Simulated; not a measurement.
# Angle-resolved view of monolayer BaHI

Wanted: the bands by layer, the work function or ionisation potential, and valence spectra of monolayer BaHI. Spin–orbit coupling is left out of the bands unless a step names it.

Calculated with an electronic-structure code; DFT, LDA, plane-wave PAW, default files, scalar-relativistic.

**1. Set-up**

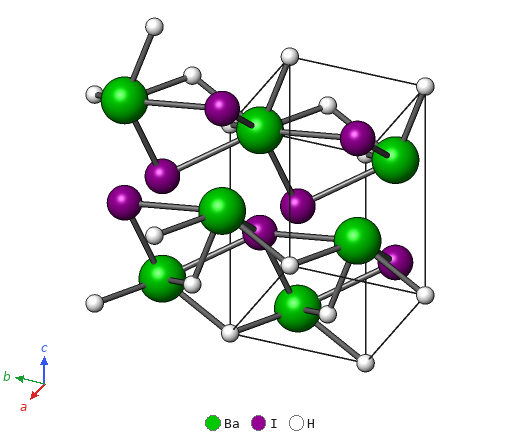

The starting structure, seen from a free direction (barium green, iodine purple, hydrogen white). 1×2×1 cells are drawn. Some periodic images of atoms are drawn too.

As a file:

```cif
data_structure
_symmetry_space_group_name_H-M 'P4/nmm:1'
_symmetry_Int_Tables_number 129
_cell_length_a 4.8280
_cell_length_b 4.8280
_cell_length_c 7.8670
_cell_angle_alpha 90.000
_cell_angle_beta 90.000
_cell_angle_gamma 90.000
_cell_volume 183.38
loop_
_atom_site_label
_atom_site_type_symbol
_atom_site_symmetry_multiplicity
_atom_site_Wyckoff_symbol
_atom_site_fract_x
_atom_site_fract_y
_atom_site_fract_z
_atom_site_occupancy
Ba1 Ba 2 c 0.50000 0.00000 0.81000 1
I1 I 2 c 0.50000 0.00000 0.32000 1
H1 H 2 a 0.50000 0.50000 0.00000 1
```

**2. The crystal that the slab is cut from**

The crystal itself, as given and without relaxation, is the reference for what the surface changes.

Input file input.yaml:

```yaml
crystal:
  lattice:
    - [4.828, 0.0, 0.0]
    - [0.0, 4.828, 0.0]
    - [0.0, 0.0, 7.867]
  atoms:
    - { symbol: Ba, position: [0.5, 0.0, 0.81] }
    - { symbol: Ba, position: [0.0, 0.5, 0.19] }
    - { symbol: I, position: [0.5, 0.0, 0.32] }
    - { symbol: I, position: [0.0, 0.5, 0.68] }
    - { symbol: H, position: [0.5, 0.5, 0.0] }
    - { symbol: H, position: [0.0, 0.0, 0.0] }
kpoints:
  mp_grid: { grid: [6, 6, 4] }
scf:
  occupations: { method: fermi_dirac, width: 0.02 }
  n_extra_bands: 12
hamiltonian:
  xc: lda
  pseudopotentials: { kind: paw }
output:
  forces: true
  stress: true
  efg: { contact_densities: true }
  dos:
    projected: true
    de: 0.05
    e_range: [-30, 12]
    nscf_kmesh: { grid: [8, 8, 6] }
```

Launch:

```sh
$ dft run input.yaml --threads 2 --pin off --max-ram 4096MiB --backend cpu --events-out ev --progress --plain --runs-dir out
```

Numbers of over 12 decimals in the logs are rounded to 6 here.

Output:

```text
scf.n_extra_bands = 12 over 28 filled bands (N_el = 56.0): the run solves 40 bands
I, Ba: output.efg is read without spin–orbit coupling, which moves field gradients at and beside such atoms by some per cent and up to a factor of two; PAW files take it under magnetization.noncollinear and magnetization.spin_orbit
Engine: dft, aarch64-unknown-linux-gnu
Pseudopotentials: kind: paw
Pseudopotential: Ba, paw, valence charge 10, recommended cutoff 420 eV (normal), Ba.paw
Pseudopotential: I, paw, valence charge 17, recommended cutoff 420 eV (normal), I.paw
Pseudopotential: H, paw, valence charge 1, recommended cutoff 420 eV (normal), H.paw
Functional definition: SPW92
  exchange = slater_x
  correlation = pw_c
Crystal: 6 atoms, lattice volume = 183.376 Å³
Basis set: ecut = 420 eV, 3575 PW (Γ)
Bands: 40, of which v1, the nominal top of the filled ones, is band 28 counted from 1 (27 counted from 0)
Symmetry: 16 space group operations
Space group: P4/nmm (ITA 129), of the structure as read, at distance tolerance 5.7e-5 Å
k-points: 30 of 144
Non-local potential: Ba, projectors of the file, l = 0: 3, l = 1: 2, l = 2: 2, l = 3: 2
Non-local potential: I, projectors of the file, l = 0: 2, l = 1: 2, l = 2: 2, l = 3: 2
Non-local potential: H, projectors of the file, l = 0: 2, l = 1: 1
PAW form: soft (Blöchl's): semilocal exchange-correlation on the pseudo side does not see the compensation charge
PAW frozen core: Ba, regenerated for the run's functional, and the local potential with it (the file was generated under x = pbe(κ = 0.804, μ = 0.219515), c = pbe(β = 0.066725))
PAW frozen core: I, regenerated for the run's functional, and the local potential with it (the file was generated under x = pbe(κ = 0.804, μ = 0.219515), c = pbe(β = 0.066725))
PAW one-centre angular grid: Ba, 194 points (default); XC on 64 Gauss nodes
PAW one-centre angular grid: I, 590 points (default); XC on 64 Gauss nodes
PAW one-centre angular grid: H, 110 points (default); XC on 64 Gauss nodes
Initial density: superposition of atomic densities (neutral atoms: chi_scale 0, normalization atom), corrected by the library's trained network
Initial wavefunctions: pseudopotential atomic-orbital guess
Functional: x = slater, c = lda
SCF iter   1: F=—  HF=-26309.477952 eV  |F-HF|=—  |Δ(HF+E_count)|=         —  Δρ=6.71e-3  dr2=7.15e-2  ethr=1.77e-3  ⟨swp⟩=11.1  Hψ=7218  notcnv=0  defer=6
preconditioner: auto → Resta (q_TF=auto, 2.239 Å⁻¹)  ε∞=2.7  [insulator: Δε(μ)=2.051 eV  Ē_g=11.835 eV  σ=0.020 eV  W_gap=1.00  n_scr=36 (ndim 8)  ℏωp=15.5 eV  f_vac=0.010  D(μ)=0.00/eV (n_scr^D=0)  ε∞_Penn≈2.7]
SCF iter   2: F=—  HF=-26309.459782 eV  |F-HF|=—  |Δ(HF+E_count)|=   1.82e-2  Δρ=2.81e-3  dr2=1.28e-2  ethr=1.28e-4  ⟨swp⟩=3.0  Hψ=1827  notcnv=0  defer=177
SCF iter   3: F=—  HF=-26309.456992 eV  |F-HF|=—  |Δ(HF+E_count)|=   2.79e-3  Δρ=5.18e-4  dr2=3.88e-4  ethr=2.29e-5  ⟨swp⟩=3.2  Hψ=1897  notcnv=0  defer=177
SCF iter   4: F=—  HF=-26309.456965 eV  |F-HF|=—  |Δ(HF+E_count)|=   2.79e-5  Δρ=1.83e-4  dr2=4.67e-5  ethr=6.92e-7  ⟨swp⟩=2.0  Hψ=1865  notcnv=0  defer=177
SCF iter   5: F=—  HF=-26309.457044 eV  |F-HF|=—  |Δ(HF+E_count)|=   7.94e-5  Δρ=2.47e-5  dr2=1.60e-6  ethr=8.35e-8  ⟨swp⟩=2.6  Hψ=1829  notcnv=0  defer=177
SCF iter   6: F=—  HF=-26309.457044 eV  |F-HF|=—  |Δ(HF+E_count)|=   3.31e-8  Δρ=7.94e-6  dr2=1.30e-7  ethr=2.86e-9  ⟨swp⟩=2.6  Hψ=1810  notcnv=0  defer=177
SCF iter   7: F=-26309.457044 eV  HF=-26309.457044 eV  |F-HF|=5.76e-9  |Δ(HF+E_count)|=   2.25e-8  Δρ=2.38e-6  dr2=9.11e-9  ethr=1.79e-10  ⟨swp⟩=13.7  Hψ=7056  notcnv=0
SCF 1 converged in 7 iterations: F = -26309.457044 eV  dr2 = 9.11e-9
  greatest PAW one-centre occupation: 1.000 electrons in one spin orbital (limit 2), on the I atom at site 3 (counted from 0), in its partial waves of l = 2
NSCF: frozen V_eff on 60 k-points
SCF converged after 7 iterations
Free energy (F): -26309.457044 eV
Harris-Foulkes:  -26309.457044 eV  (|F-HF|=5.76e-9)
Internal energy: -26309.457044 eV  (E = F + TS)
E sigma→0 (E₀):  -26309.457044 eV
Fermi energy:    6.828129 eV
--- Per-component energies (eV) ---
  E_band       = -897.880904
  E_kinetic    = 738.874080
  E_local      = -4923.137363  (includes V_loc(G=0)·N_el)
  E_nonlocal   = -48.822962
  E_hartree    = 2402.778716
  E_xc         = -605.200608
  E_vxc        = -551.011760  (∫ρ·V_xc dr)
  E_paw        = -19436.816424  (= ΣΔE_a)
  E_vpaw       = -919.340838  (= ΣTr[D̂ρ^β])
  E_aug_tail   = -0.002075  (compensation charges beyond the density's cutoff)
  E_ewald      = -4439.257870
  E_core_change = 2.127461  (= ΣΔE_core)
  E_smearing   = -0.000000  (= −TS)
  E_closure    = 0.000000  (closes the sum)
  Σ components = -26309.457044   (vs F -26309.457044, Δ=0.00e0)
--- Forces (eV/Å), atoms counted from 1 ---
  atom   1  Ba    -0.00000000     0.00000000     0.56473289
  atom   2  Ba     0.00000000     0.00000000    -0.56473289
  atom   3  I      0.00000000     0.00000000     0.30413580
  atom   4  I     -0.00000000     0.00000000    -0.30413580
  atom   5  H      0.00000000     0.00000000    -0.00000000
  atom   6  H     -0.00000000     0.00000000     0.00000000
  max |Σ_I F_I| component: 0.00e0 eV/Å
--- Stress (GPa, compression-positive) ---
       -3.617295       0.000000       0.000000
        0.000000      -3.617295      -0.000000
        0.000000      -0.000000      -3.320830
  P = ⅓ Tr σ = -3.5185 GPa (-35.185 kbar)
--- PAW observables at the nuclei: V_zz in 10²¹ V/m², potentials from the cell's mean, atoms counted from 1 ---
  atom   1  Ba V_zz =    +3.719843   η = 0.0000   by run symmetry: allowed
            electrostatic potential = -9621.086249 V   contact ρ = 2057492.198269 e/Å³
  atom   2  Ba V_zz =    +3.719843   η = 0.0000   by run symmetry: allowed
            electrostatic potential = -9621.086249 V   contact ρ = 2057492.198269 e/Å³
  atom   3  I  V_zz =    -3.071100   η = 0.0000   by run symmetry: allowed
            electrostatic potential = -8887.658547 V   contact ρ = 1597646.589529 e/Å³
  atom   4  I  V_zz =    -3.071100   η = 0.0000   by run symmetry: allowed
            electrostatic potential = -8887.658547 V   contact ρ = 1597646.589529 e/Å³
  atom   5  H  V_zz =    -0.017075   η = 0.0000   by run symmetry: allowed
            electrostatic potential = -43.642096 V   contact ρ = 2.448014 e/Å³
  atom   6  H  V_zz =    -0.017075   η = 0.0000   by run symmetry: allowed
            electrostatic potential = -43.642096 V   contact ρ = 2.448014 e/Å³
--- Band table (eV; the first three rows and the last of 30) ---
  k-point 0: bands = [... 24 lower, 4.1665, 4.1665, 4.6339, 4.7404, 8.3061, 9.1441, 9.1441, 9.4138, ... 8 higher]
  k-point 1: bands = [... 24 lower, 4.1924, 4.1924, 4.6436, 5.3472, 8.0744, 9.2374, 9.2438, 9.2438, ... 8 higher]
  k-point 2: bands = [... 24 lower, 4.2157, 4.2157, 4.6536, 5.7446, 7.9115, 8.9419, 9.3638, 9.3638, ... 8 higher]
  k-point 29: bands = [... 24 lower, 3.7463, 3.7463, 4.8413, 4.8413, 10.2106, 10.2106, 10.4303, 10.4303, ... 8 higher]
```

It took 17 s on 2 threads of Arm Neoverse V2, shared host; peak memory 0.57 GiB.

This step gave:

| Quantity | Value |
| --- | --- |
| free energy | -26309.4570 eV |
| Fermi energy | 6.828 eV |
| symmetry operations | 16 |
| pressure | -3.518 GPa |
| gap on the k-mesh | 2.167 eV |
| zero of energy | valence-band maximum |
| share of occupied states in no projected shell | 0.0159 of the occupied states in the window |

The DOS has structure finer than the step of the table below, so its rows give means over 2 eV, whole bins alone (the curve runs from -28.5 to 5.21 eV). Peaks (eV: height): total -27.0: 40, -12.1: 48.5, -2.2: 16.7, -2.0: 17.7; Ba 5p -12.1: 47.6, -11.6: 7.57; I 5p -2.9: 7.00, -2.2: 15.4, -2.0: 16.3; I 5s -12.7: 5.67, -11.6: 7.22; H 1s -0.9: 6.16.

* holds the states left over by the projection beside any projected weight of its own. DOS against E, zero at the valence-band maximum; means over each step; 7 of 8 lines; values in states/eV/cell:

| E (eV) | total | Ba 5p | I 5p | I 5s | H 1s | Ba 6s | Ba 6p/5d* |
| --- | --- | --- | --- | --- | --- | --- | --- |
| -26 | 1.09 | 9.3e-5 | 0.00538 | 3.0e-4 | 0.00465 | 0.00588 | 0 |
| -24 | 0 | 0 | 0 | 0 | 0 | 0 | 0 |
| -22 | 0 | 0 | 0 | 0 | 0 | 0 | 0 |
| -20 | 0 | 0 | 0 | 0 | 0 | 0 | 0 |
| -18 | 0 | 0 | 0 | 0 | 0 | 0 | 0 |
| -16 | 0 | 0 | 0 | 0 | 0 | 0 | 0 |
| -14 | 0 | 0 | 0 | 0 | 0 | 0 | 0 |
| -12 | 8.00 | 5.89 | 0.0565 | 1.92 | 0.0397 | 0.0957 | 0.00110 |
| -10 | 0 | 0 | 0 | 0 | 0 | 0 | 0 |
| -8 | 0 | 0 | 0 | 0 | 0 | 0 | 0 |
| -6 | 0 | 0 | 0 | 0 | 0 | 0 | 0 |
| -4 | 0.755 | 0 | 0.521 | 0.00471 | 0.0763 | 0.134 | 0.0189 |
| -2 | 5.34 | 0 | 4.68 | 0.0104 | 0.282 | 0.164 | 0.206 |
| 0 | 1.90 | 0 | 0.436 | 0.00630 | 1.24 | 0.0587 | 0.165 |
| 2 | 0.187 | 0 | 0.00106 | 2.5e-4 | 3.1e-4 | 0.00688 | 0.179 |
| 4 | 6.52 | 0 | 0.0925 | 0.0346 | 0.0621 | 0.564 | 5.77 |

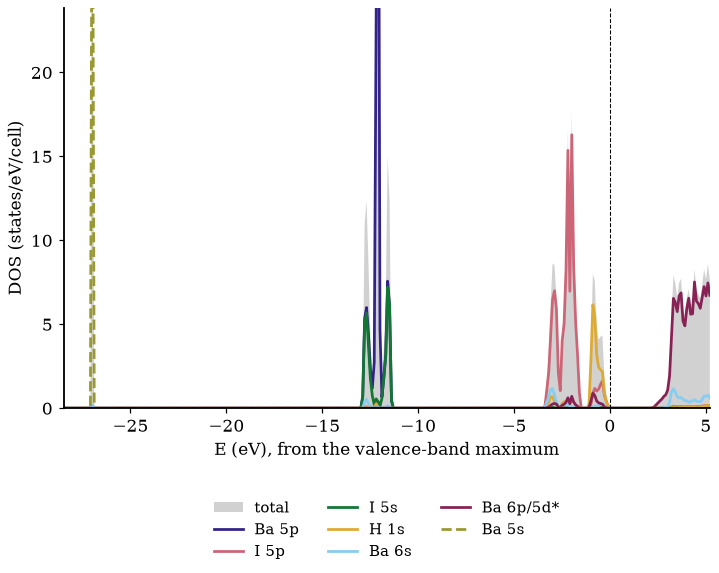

DOS against E. The peaks of deep states run off the scale.

The spectra weight each projected shell by its atomic cross section (Dirac–Hartree–Slater) and angular factor, for linear light with the analyser at 30° from the polarisation. Broadening, on top of any smearing of the DOS itself: a Gaussian of 0.35 eV and a Lorentzian of 0.1 eV plus 0 times the binding energy (full widths), Fermi edge at 77 K. Curves are cut 10 eV under the photon energy, above any shell that the free atom's threshold puts out of reach, or at the lower edge of the window: 10.5 eV at 21.2 eV, 28.5 eV at 100 eV, 28.5 eV at 600 eV, 28.5 eV at 1486.7 eV and 28.5 eV at 5950 eV. Dipole terms alone, which is rough above 3 keV; no background, satellites or final-state effects.

How the area divides among the shells (%):

| shell | 21.2 eV | 100 eV | 600 eV | 1486.7 eV | 5950 eV |
| --- | --- | --- | --- | --- | --- |
| Ba 5s | 0.0 | 29.0 | 18.2 | 17.3 | 22.8 |
| Ba 5p | 0.0 | 27.2 | 44.2 | 46.1 | 41.3 |
| I 5s | 0.0 | 21.1 | 12.3 | 11.5 | 14.9 |
| I 5p | 77.5 | 14.2 | 24.6 | 24.6 | 20.5 |
| H 1s | 22.3 | 7.6 | 0.1 | 0.0 | 0.0 |

[end of part 1 of 4]

[Logs are printed without paths, hosts, clocks, repeated set-up lines and the standing remarks that a program may print on its own settings, such as how far it seeks lower states.]

[Hosts, paths, dates, database ids (printed as entryN), source tags and the programs' standing remarks are cut or masked in the printed files.]

[Maps of the electrostatic potential energy from the program leave out the sawtooth potential of an applied field or a dipole correction, so their vacuum need not be flat; work functions include it.]
